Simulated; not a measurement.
# O_i in TiO₂ by PBEsol and r²SCAN

An O interstitial, placed in a void with 6 neighbours (O_i) in TiO₂ (Pbcn), in a supercell of 96 atoms, run with PBEsol and with r²SCAN, both on r²SCAN geometries, the first with 1 × 1 × 1 k-points, the second with 2 × 2 × 2 k-points. Chemical potentials are those of the pure elements in each functional. For O this is the O-rich limit, where the defect costs the least; other conditions shift all charge states alike. Each panel has its own valence edge at zero. The table lists the levels that lie inside the gap in both.

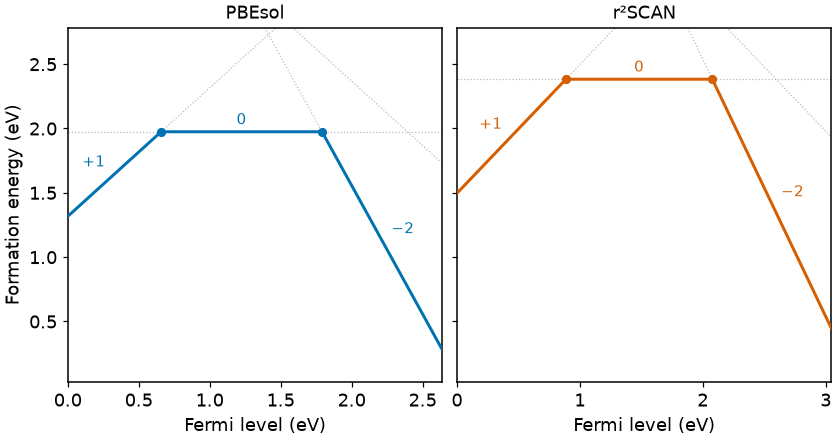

```
level above the valence edge (eV)  PBEsol  r²SCAN
                          ε(+1/0)    0.66    0.89
                          ε(0/−2)    1.79    2.08
                              gap    2.64    3.05
```

The gap opens from 2.64 eV in PBEsol to 3.05 eV in r²SCAN. Through the gap the lowest state goes +1 → 0 → −2 in both. Of the levels inside both gaps, counted from each one's valence edge, ε(0/−2) moves the most, up by 0.29 eV. Under these conditions the neutral defect costs 1.97 eV in PBEsol and 2.38 eV in r²SCAN. The k-points differ too, so differences of a tenth of an eV needn't come from the functional. Charge states from +1 to −2 were run. Only this site was run; in some charge states another one may be lower. Dotted lines continue the other charge states. Whether TiO₂ takes this structure at room conditions isn't tested here.

Values given without a source come from calculations.

Measured cost of this study's runs, whether or not they are used above, on shared hosts:

| run | level | formula | atoms | charge | k-mesh | cutoff | hardware | runs | wall time |
| --- | --- | --- | --- | --- | --- | --- | --- | --- | --- |
| cell relaxation | r2SCAN | TiO2 | 12 | 0 | 6×5×6 | 500 eV | 1 × NVIDIA GB200 (shared by up to 2 runs) with 32 threads of Arm Neoverse V2 | 1 | 5.3 s |
| DFPT phonons | PBEsol | TiO2 | 12 | 0 | 5×5×5 | 420 eV | 1 × NVIDIA GB200 (shared by up to 2 runs) with 32 threads of Arm Neoverse V2 | 1 | 15 s |
| SCF | r2SCAN | TiO2 | 12 to 96 | 0 | 1×1×1 to 6×5×6 | 500 eV | 1 × NVIDIA GB200 (shared by up to 2 runs) with 32 threads of Arm Neoverse V2 | 3 | 1.6 to 1.7 s each |
| relaxation of atoms | r2SCAN | TiO2; Ti32O65 | 24 to 97 | -2 to 0 | 1×1×1 to 2×1×2 | 500 eV | 1 × NVIDIA GB200 (shared by up to 2 runs) with 32 threads of Arm Neoverse V2 | 5 | 2.1 to 22 s each |
| relaxation of atoms | r2SCAN, spin-polarised | Ti32O65 | 97 | -2 to +1 | 1×1×1 | 500 eV | 1 × NVIDIA GB200 (shared by up to 2 runs) with 32 threads of Arm Neoverse V2 | 4 | 30 to 42 s each |
| SCF and bands | r2SCAN | TiO2 | 12 | 0 | 6×5×6 | 500 eV | 1 × NVIDIA GB200 (shared by up to 2 runs) with 32 threads of Arm Neoverse V2 | 2 | 4.4 to 5.3 s each |
| SCF, from a saved state | r2SCAN | Ti32O65 | 97 | -2 to 0 | 2×2×2 | 500 eV | 1 × NVIDIA GB200 (shared by up to 2 runs) with 32 threads of Arm Neoverse V2 | 6 | 3.8 to 5.6 s each |
| SCF and fields at the nuclei, from a saved state | r2SCAN, spin-polarised | Ti32O65 | 97 | -2 to +1 | 2×2×2 | 500 eV | 1 × NVIDIA GB200 (shared by up to 2 runs) with 32 threads of Arm Neoverse V2 | 4 | 11 to 14 s each |
| place-levels (post-processing) | r2SCAN | Ti32O65 | 97 | 0 | – | – | 32 threads of Arm Neoverse V2 | 1 | 0.7 s |
| SCF | PBEsol | Ti32O65; TiO2 | 24 to 97 | -2 to 0 | 1×1×1 to 2×1×2 | 420 eV | 1 × NVIDIA GB200 (shared by up to 2 runs) with 32 threads of Arm Neoverse V2 | 3 | 1.4 to 3 s each |
| SCF and fields at the nuclei | PBEsol, spin-polarised | Ti32O65 | 97 | -2 to +1 | 1×1×1 | 420 eV | 1 × NVIDIA GB200 (shared by up to 2 runs) with 32 threads of Arm Neoverse V2 | 4 | 6.2 to 7.3 s each |
| SCF and bands | PBEsol | TiO2 | 12 | 0 | 6×5×6 | 420 eV | 1 × NVIDIA GB200 (shared by up to 2 runs) with 32 threads of Arm Neoverse V2 | 1 | 4.4 s |
| place-levels (post-processing) | PBEsol | Ti32O65 | 97 | 0 | – | – | 32 threads of Arm Neoverse V2 | 1 | 0.5 s |

Each time is that of one step. Some steps read the files of earlier runs, which need not all be listed here.
